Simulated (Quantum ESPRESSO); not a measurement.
**ZnSe (Stilleite) under uniaxial strain along [110]**

How do the gap, the valleys and the masses of ZnSe (Stilleite) change under stress along [110]? The cell was relaxed beforehand at this level; its volume lies 3.3 % over that of the starting entry.

Calculated with Quantum ESPRESSO 7.5; DFT PBE, scalar-relativistic, plane waves, PseudoDojo norm-conserving pseudopotentials, table sr-pbe-0.4.1-standard.

### Step 1. Starting point

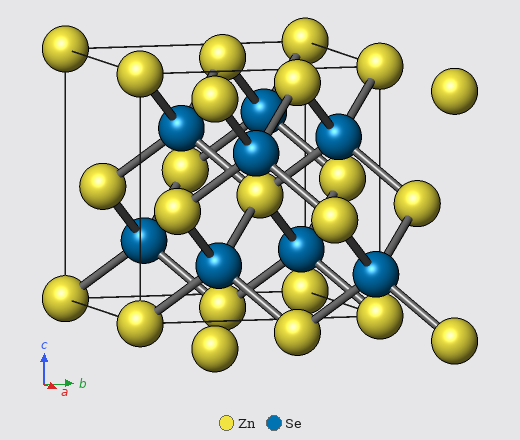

The starting structure, seen slightly off an axis (zinc yellow, selenium blue). 2×1×1 cells are drawn. This picture shows the conventional cell, with its axes. Bonds to atoms that aren't drawn are left out. Some periodic images of atoms are drawn too.

### Step 2. Ground state

The ground state of the cell from which the strained cells are made.

scf.in

```
&control
   calculation = 'scf'
   prefix = 'x'
   outdir = './tmp'
   pseudo_dir = './pseudo'
   tprnfor = .true.
   tstress = .true.
/
&system
   ibrav = 0
   nat = 2
   ntyp = 2
   ecutwfc = 86.0
   occupations = 'fixed'
   nbnd = 20
/
&electrons
   conv_thr = 1.0d-12
   mixing_beta = 0.7
   electron_maxstep = 100
/
ATOMIC_SPECIES
 Zn     65.3800  Zn.upf
 Se     78.9710  Se.upf
CELL_PARAMETERS angstrom
     0.000000000    2.864682497    2.864682497
     2.864682497    0.000000000    2.864682497
     2.864682497    2.864682497    0.000000000
ATOMIC_POSITIONS crystal
 Zn     0.000000000   0.000000000   0.000000000
 Se     0.750000000   0.750000000   0.750000000
K_POINTS automatic
 6 6 6 0 0 0
```

On the command line:

```sh
OMP_NUM_THREADS=1 mpirun -n 4 pw.x -nk 4 -in scf.in > scf.out
```

Log:

```text
Program PWSCF v.7.5

     This program is part of the open-source Quantum ESPRESSO suite
     for quantum simulation of materials; please cite
         "P. Giannozzi et al., J. Phys.:Condens. Matter 21 395502 (2009);
         "P. Giannozzi et al., J. Phys.:Condens. Matter 29 465901 (2017);
         "P. Giannozzi et al., J. Chem. Phys. 152 154105 (2020);
     in publications or presentations arising from this work. More details at

     Message from routine setup:
[...]
Total force =     0.000000     Total SCF correction =     0.000000

     Computing stress (Cartesian axis) and pressure

          total   stress  (Ry/bohr**3)                   (kbar)     P=        0.10
   0.00000066  -0.00000000  -0.00000000            0.10       -0.00       -0.00
  -0.00000000   0.00000066  -0.00000000           -0.00        0.10       -0.00
  -0.00000000  -0.00000000   0.00000066           -0.00       -0.00        0.10

     Writing all to output data dir ./tmp/x.save/ :
     XML data file, charge density, pseudopotentials, collected wavefunctions

   JOB DONE.
[key lines of the parts left out:]
!    total energy              =    -660.66033097 Ry
convergence has been achieved in  10 iterations
```

The job ended after 6.5 s (4 MPI ranks of Arm Neoverse V2, shared host; peak memory 0.08 GiB).

This step gave:

```
free energy                  : -8988.7417 eV
energy per atom              : -4494.3709 eV
volume per atom              : 23.51 Å³
pressure                     : 0.01 GPa
gap on the ground-state mesh : 1.159 eV
```

At this level the gap is 1.16 eV on the k-mesh of the self-consistent run, which can miss the band edges.

### Step 3. Cell, strain +0 %

The unstrained member of the series.

scf.in, as its differences from that of step 2:

```diff
@@ -13,7 +13,8 @@
    ecutwfc = 86.0
-   occupations = 'fixed'
-   nbnd = 20
+   occupations = 'smearing'
+   smearing = 'gaussian'
+   degauss = 0.001
 /
 &electrons
-   conv_thr = 1.0d-12
+   conv_thr = 1.0d-10
    mixing_beta = 0.7
```

Log:

```text
[banner, memory and clock lines left out]
Program PWSCF v.7.5

     Message from routine setup:
     using ibrav=0 with symmetry is DISCOURAGED, use correct ibrav instead

     G-vector sticks info

     bravais-lattice index     =            0
     lattice parameter (alat)  =       7.6558  a.u.
     unit-cell volume          =     317.2898 (a.u.)^3
     number of atoms/cell      =            2
     number of atomic types    =            2
[...]
atom    2 type  2   force =     0.00000000   -0.00000000    0.00000000

     Total force =     0.000000     Total SCF correction =     0.000000

     Computing stress (Cartesian axis) and pressure

          total   stress  (Ry/bohr**3)                   (kbar)     P=        0.10
[...]
-0.00000000   0.00000069  -0.00000000           -0.00        0.10       -0.00
   0.00000000  -0.00000000   0.00000069            0.00       -0.00        0.10

     XML data file, charge density, pseudopotentials, collected wavefunctions
[key lines of the parts left out:]
!    total energy              =    -660.66033097 Ry
the Fermi energy is     8.4032 ev
convergence has been achieved in  10 iterations
```

Run time: 7 s. Hardware: 4 MPI ranks; peak memory 0.08 GiB.

The pressure is 0.01 GPa.

The run ends at a pressure of 0.01 GPa.

### Step 4. Band edges, strain +0 %

The curvature is taken from levels at small steps around each extremum, in 13 directions and at two step lengths.

bands.in

```
&control
  verbosity = 'high'
   calculation = 'bands'
   prefix = 'x'
   outdir = './tmp'
   pseudo_dir = './pseudo'
/
&system
  nbnd = 26
   ibrav = 0
   nat = 2
   ntyp = 2
   ecutwfc = 86.0
   occupations = 'smearing'
   smearing = 'gaussian'
   degauss = 0.001
/
&electrons
  diago_full_acc = .true.
  diago_thr_init = 1.0d-9
   conv_thr = 1.0d-10
   mixing_beta = 0.7
   electron_maxstep = 100
/
ATOMIC_SPECIES
 Zn     65.3800  Zn.upf
 Se     78.9710  Se.upf
CELL_PARAMETERS angstrom
     0.000000000    2.864682497    2.864682497
     2.864682497    0.000000000    2.864682497
     2.864682497    2.864682497    0.000000000
ATOMIC_POSITIONS crystal
 Zn     0.000000000   0.000000000   0.000000000
 Se     0.750000000   0.750000000   0.750000000
K_POINTS crystal
 106
   0.000000000  0.000000000  0.000000000 1
   0.000000000  0.003647427  0.003647427 1
   0.003647427  0.000000000  0.003647427 1
   0.003647427  0.003647427  0.000000000 1
   0.002579120  0.002579120  0.005158241 1
  -0.002579120  0.002579120  0.000000000 1
   0.002579120  0.005158241  0.002579120 1
  -0.002579120  0.000000000  0.002579120 1
      [... 98 more points cut here ...]
```

On the command line:

```sh
OMP_NUM_THREADS=1 mpirun -n 4 pw.x -nk 4 -in bands.in > bands.out
```

Log:

```text
[banner, memory and clock lines left out]
Program PWSCF v.7.5

     Atomic positions and unit cell read from directory:
     ./tmp/x.save/

     Message from routine setup:
     using ibrav=0 with symmetry is DISCOURAGED, use correct ibrav instead

     G-vector sticks info

     bravais-lattice index     =            0
     lattice parameter (alat)  =       7.6558  a.u.
     unit-cell volume          =     317.2898 (a.u.)^3
     number of atoms/cell      =            2
     number of atomic types    =            2
     number of electrons       =        36.00
[...]
k = 0.0052-0.0000 0.0000 (  4279 PWs)   bands (ev):

[...]
19.3177  20.8956

          k =-0.0000 0.0052 0.0000 (  4279 PWs)   bands (ev):

[...]
19.3177  20.8956

          k = 0.0000-0.0000 0.0052 (  4279 PWs)   bands (ev):

[...]
19.3177  20.8956

     [... levels at further points cut ...]
          k = 0.0112-0.0112-0.0112 (  4279 PWs)   bands (ev):

[...]
-38.9418  -5.1569   1.4645   1.4647   1.4647   1.8031   1.8031   7.8557
     7.8943   7.8943   9.0932  13.7152  13.7237  13.7237  17.7320  19.2921
    19.2921  20.8764

     XML data file, pseudopotentials, collected wavefunctions
```

Wall time 22 s (4 MPI ranks); peak memory 0.08 GiB.

Principal masses from central differences at 0.008 and 0.03 1/Å; none where several bands meet, where no mass tensor could be fitted or where the gap at the point is too small for a parabola; 0.04 and 0.08 1/Å away from Γ, extrapolated to zero step, since the plane-wave count jumps with k. Band extrema:

```
      band  point  k1  k2  k3  valleys in the zone  degeneracy  E - E_VBM (eV)  direct gap there (eV)  m1 (m_e)  m2 (m_e)  m3 (m_e)  DOS mass of one valley (m_e)  conductivity mass (m_e)  non-parabolicity (1/eV)
conduction      Γ   0   0   0                    1           1           1.159                  1.159    0.0897    0.0897    0.0897                        0.0897                   0.0897                     0.88
   valence      Γ   0   0   0                    1           3               0                  1.159         -         -         -                             -                        -                        -
```

The gap is 1.159 eV. Spin–orbit coupling, left out, would remix the top valence bands.

### Step 5. Cell, strain -0.5 %

The strain along the axis is imposed. The two axes across it are adjusted in a few runs until their stresses vanish, with the ions relaxed where symmetry leaves them free; the last run is shown.

The cell differs from the one that the last finished run ended in (c 4.051 → 4.031 Å).

relax.in

```
&control
   calculation = 'relax'
   prefix = 'x'
   outdir = './tmp'
   pseudo_dir = './pseudo'
   tprnfor = .true.
   tstress = .true.
   forc_conv_thr = 1.5d-04
   etot_conv_thr = 1.0d-06
   nstep = 40
/
&system
   ibrav = 0
   nat = 2
   ntyp = 2
   ecutwfc = 86.0
   occupations = 'smearing'
   smearing = 'gaussian'
   degauss = 0.001
/
&electrons
   conv_thr = 1.0d-10
   mixing_beta = 0.7
   electron_maxstep = 100
/
&ions
/
ATOMIC_SPECIES
 Zn     65.3800  Zn.upf
 Se     78.9710  Se.upf
CELL_PARAMETERS angstrom
    -0.007541050    2.857900135    2.872561752
     2.857900135   -0.007541050    2.872561752
     2.850359085    2.850359085    0.000000000
ATOMIC_POSITIONS crystal
 Zn     0.000000000   0.000000000   0.000000000
 Se     0.750000000   0.750000000   0.750000000
K_POINTS automatic
 6 6 6 0 0 0
```

On the command line:

```sh
OMP_NUM_THREADS=1 mpirun -n 4 pw.x -nk 4 -in relax.in > relax.out
```

Log:

```text
[banner, memory and clock lines left out]
Program PWSCF v.7.5

     Message from routine setup:
     using ibrav=0 with symmetry is DISCOURAGED, use correct ibrav instead

     G-vector sticks info

     bravais-lattice index     =            0
     lattice parameter (alat)  =       7.6573  a.u.
     unit-cell volume          =     316.6555 (a.u.)^3
     number of atoms/cell      =            2
     number of atomic types    =            2
[...]
bfgs converged in   5 scf cycles and   4 bfgs steps
     (criteria: energy <  1.0E-06 Ry, force <  1.5E-04 Ry/Bohr)

     End of BFGS Geometry Optimization

     Final energy             =    -660.6603095857 Ry

     File ./tmp/x.bfgs deleted, as requested
Begin final coordinates

ATOMIC_POSITIONS (crystal)
Zn               0.0004288007        0.0004288007       -0.0004288007
Se               0.7495711993        0.7495711993        0.7504288007
End final coordinates

     XML data file, charge density, pseudopotentials, collected wavefunctions
[key lines of the parts left out:]
!    total energy              =    -660.66030959 Ry
the Fermi energy is     8.4453 ev
convergence has been achieved in   5 iterations
```

It took 54 s on 4 MPI ranks; peak memory 0.18 GiB.

Hardly anything moved in the relaxation; the energy changed by under 0.2 meV an atom.

With a free strain of +0.03 % and +0.27 %, built into this cell, the stress on the free axes is gone.

### Step 6. Band edges, strain -0.5 %

bands.in

```
&control
  verbosity = 'high'
   calculation = 'bands'
   prefix = 'x'
   outdir = './tmp'
   pseudo_dir = './pseudo'
/
&system
  nbnd = 26
   ibrav = 0
   nat = 2
   ntyp = 2
   ecutwfc = 86.0
   occupations = 'smearing'
   smearing = 'gaussian'
   degauss = 0.001
/
&electrons
  diago_full_acc = .true.
  diago_thr_init = 1.0d-9
   conv_thr = 1.0d-10
   mixing_beta = 0.7
   electron_maxstep = 100
/
ATOMIC_SPECIES
 Zn     65.3800  Zn.upf
 Se     78.9710  Se.upf
CELL_PARAMETERS angstrom
    -0.007541050    2.857900135    2.872561752
     2.857900135   -0.007541050    2.872561752
     2.850359085    2.850359085    0.000000000
ATOMIC_POSITIONS crystal
 Zn     0.000428801   0.000428801  -0.000428801
 Se     0.749571199   0.749571199   0.750428801
K_POINTS crystal
 106
   0.000000000  0.000000000  0.000000000 1
  -0.000009602  0.003638791  0.003629190 1
   0.003638791 -0.000009602  0.003629190 1
   0.003657459  0.003657459  0.000000000 1
   0.002566225  0.002566225  0.005132450 1
  -0.002579803  0.002579803  0.000000000 1
   0.002579425  0.005159228  0.002566225 1
  -0.002593004 -0.000013200  0.002566225 1
      [... 98 more points cut here ...]
```

On the command line:

```sh
OMP_NUM_THREADS=1 mpirun -n 4 pw.x -nk 4 -in bands.in > bands.out
```

Log:

```text
[banner, memory and clock lines left out]
Program PWSCF v.7.5

     Atomic positions and unit cell read from directory:
     ./tmp/x.save/

     Message from routine setup:
     using ibrav=0 with symmetry is DISCOURAGED, use correct ibrav instead

     G-vector sticks info

     bravais-lattice index     =            0
     lattice parameter (alat)  =       7.6573  a.u.
     unit-cell volume          =     316.6555 (a.u.)^3
     number of atoms/cell      =            2
     number of atomic types    =            2
     number of electrons       =        36.00
[...]
k = 0.0052 0.0000-0.0000 (  4281 PWs)   bands (ev):

[...]
19.3942  20.8531

          k = 0.0000 0.0052-0.0000 (  4281 PWs)   bands (ev):

[...]
19.3942  20.8531

          k = 0.0000-0.0000 0.0052 (  4281 PWs)   bands (ev):

[...]
19.3973  20.8559

     [... levels at further points cut ...]
          k = 0.0112-0.0112-0.0112 (  4281 PWs)   bands (ev):

[...]
-38.9155  -5.1394   1.4866   1.4875   1.4896   1.8275   1.8287   7.8755
     7.9128   7.9447   9.1301  13.7159  13.7526  13.7832  17.7694  19.2801
    19.3718  20.8649

     XML data file, pseudopotentials, collected wavefunctions
```

The job ended after 20 s (4 MPI ranks; peak memory 0.18 GiB; 80 s of CPU time).

Principal masses from central differences at 0.008 and 0.03 1/Å; none where several bands meet, where no mass tensor could be fitted or where the gap at the point is too small for a parabola; 0.04 and 0.08 1/Å away from Γ, extrapolated to zero step, since the plane-wave count jumps with k; none for the valence maximum, since another band lies close below it and the curvature changes within a few kT or between the two step lengths. Band extrema:

```
      band  point  k1  k2  k3  valleys in the zone  degeneracy  E - E_VBM (eV)  direct gap there (eV)  m1 (m_e)  m2 (m_e)  m3 (m_e)  DOS mass of one valley (m_e)  conductivity mass (m_e)  non-parabolicity (1/eV)
conduction      Γ   0   0   0                    1           1           1.146                  1.146    0.0897    0.0902    0.0905                        0.0901                   0.0901                     0.87
   valence      Γ   0   0   0                    1           1               0                  1.146         -         -         -                             -                        -                        -
```

The gap is 1.146 eV, -13 meV against the first member of the series.

### Step 7. Cell, strain +0.5 %

The cell differs from the one that the last finished run ended in (c 4.031 → 4.072 Å, α 60.2 → 59.8°, β 60.2 → 59.8°; other edges change by under 0.2 %).

relax.in, as its differences from that of step 5:

```diff
@@ -31,5 +31,5 @@
 CELL_PARAMETERS angstrom
-    -0.007541050    2.857900135    2.872561752
-     2.857900135   -0.007541050    2.872561752
-     2.850359085    2.850359085    0.000000000
+     0.007391519    2.871614391    2.857323799
+     2.871614391    0.007391519    2.857323799
+     2.879005909    2.879005909    0.000000000
 ATOMIC_POSITIONS crystal
```

On the command line:

```sh
OMP_NUM_THREADS=1 mpirun -n 4 pw.x -nk 4 -in relax.in > relax.out
```

Log:

```text
[banner, memory and clock lines left out]
Program PWSCF v.7.5

     Message from routine setup:
     using ibrav=0 with symmetry is DISCOURAGED, use correct ibrav instead

     G-vector sticks info

     bravais-lattice index     =            0
     lattice parameter (alat)  =       7.6553  a.u.
     unit-cell volume          =     318.0061 (a.u.)^3
     number of atoms/cell      =            2
     number of atomic types    =            2
[...]
bfgs converged in   5 scf cycles and   4 bfgs steps
     (criteria: energy <  1.0E-06 Ry, force <  1.5E-04 Ry/Bohr)

     End of BFGS Geometry Optimization

     Final energy             =    -660.6603115598 Ry

     File ./tmp/x.bfgs deleted, as requested
Begin final coordinates

ATOMIC_POSITIONS (crystal)
Zn              -0.0004132213       -0.0004132213        0.0004132213
Se               0.7504132213        0.7504132213        0.7495867787
End final coordinates

     XML data file, charge density, pseudopotentials, collected wavefunctions
[key lines of the parts left out:]
!    total energy              =    -660.66031156 Ry
the Fermi energy is     8.3529 ev
convergence has been achieved in   5 iterations
```

Elapsed: 54 s, on 4 MPI ranks; peak memory 0.18 GiB.

No atom moved by 0.005 Å in the relaxation.

With a free strain of -0.02 % and -0.26 %, built into this cell, the stress on the free axes is gone.

### Step 8. Band edges, strain +0.5 %

bands.in

```
&control
  verbosity = 'high'
   calculation = 'bands'
   prefix = 'x'
   outdir = './tmp'
   pseudo_dir = './pseudo'
/
&system
  nbnd = 26
   ibrav = 0
   nat = 2
   ntyp = 2
   ecutwfc = 86.0
   occupations = 'smearing'
   smearing = 'gaussian'
   degauss = 0.001
/
&electrons
  diago_full_acc = .true.
  diago_thr_init = 1.0d-9
   conv_thr = 1.0d-10
   mixing_beta = 0.7
   electron_maxstep = 100
/
ATOMIC_SPECIES
 Zn     65.3800  Zn.upf
 Se     78.9710  Se.upf
CELL_PARAMETERS angstrom
     0.007391519    2.871614391    2.857323799
     2.871614391    0.007391519    2.857323799
     2.879005909    2.879005909    0.000000000
ATOMIC_POSITIONS crystal
 Zn    -0.000413221  -0.000413221   0.000413221
 Se     0.750413221   0.750413221   0.749586779
K_POINTS crystal
 106
   0.000000000  0.000000000  0.000000000 1
   0.000009411  0.003656253  0.003665664 1
   0.003656253  0.000009411  0.003665664 1
   0.003638058  0.003638058  0.000000000 1
   0.002592016  0.002592016  0.005184032 1
  -0.002578707  0.002578707  0.000000000 1
   0.002579150  0.005157857  0.002592016 1
  -0.002565841  0.000012866  0.002592016 1
      [... 98 more points cut here ...]
```

On the command line:

```sh
OMP_NUM_THREADS=1 mpirun -n 4 pw.x -nk 4 -in bands.in > bands.out
```

Log:

```text
[banner, memory and clock lines left out]
Program PWSCF v.7.5

     Atomic positions and unit cell read from directory:
     ./tmp/x.save/

     Message from routine setup:
     using ibrav=0 with symmetry is DISCOURAGED, use correct ibrav instead

     G-vector sticks info

     bravais-lattice index     =            0
     lattice parameter (alat)  =       7.6553  a.u.
     unit-cell volume          =     318.0061 (a.u.)^3
     number of atoms/cell      =            2
     number of atomic types    =            2
     number of electrons       =        36.00
[...]
k = 0.0052-0.0000-0.0000 (  4283 PWs)   bands (ev):

[...]
19.3216  20.8109

          k =-0.0000 0.0052-0.0000 (  4283 PWs)   bands (ev):

[...]
19.3216  20.8109

          k = 0.0000-0.0000 0.0052 (  4283 PWs)   bands (ev):

[...]
19.3188  20.8097

     [... levels at further points cut ...]
          k = 0.0112-0.0112-0.0112 (  4283 PWs)   bands (ev):

[...]
-38.9694  -5.1764   1.4371   1.4386   1.4397   1.7744   1.7755   7.8313
     7.8415   7.8714   9.0508  13.6625  13.6865  13.7161  17.6903  19.2102
    19.2968  20.8247

     XML data file, pseudopotentials, collected wavefunctions
```

Wall time 22 s (4 MPI ranks); peak memory 0.18 GiB; 87 s of CPU time.

Principal masses from central differences at 0.008 and 0.03 1/Å; none where several bands meet, where no mass tensor could be fitted or where the gap at the point is too small for a parabola; 0.04 and 0.08 1/Å away from Γ, extrapolated to zero step, since the plane-wave count jumps with k; none for the valence maximum, since another band lies close below it and the curvature changes within a few kT or between the two step lengths. Band extrema:

```
      band  point  k1  k2  k3  valleys in the zone  degeneracy  E - E_VBM (eV)  direct gap there (eV)  m1 (m_e)  m2 (m_e)  m3 (m_e)  DOS mass of one valley (m_e)  conductivity mass (m_e)  non-parabolicity (1/eV)
conduction      Γ   0   0   0                    1           1           1.139                  1.139    0.0889    0.0892    0.0897                        0.0893                   0.0893                     0.88
   valence      Γ   0   0   0                    1           1               0                  1.139         -         -         -                             -                        -                        -
```

The gap is 1.139 eV, -21 meV against the first member of the series.

(Continued in part 2 of 3.)

[Launcher and loader lines and one remark on files are left out of these logs.]

[Logs are printed without paths, hosts, clocks, repeated set-up lines and the standing remarks that a program may print on its own settings, such as how far it seeks lower states.]

[Hosts, paths, dates, database ids (printed as entryN), source tags and the programs' standing remarks are cut or masked in the printed files.]
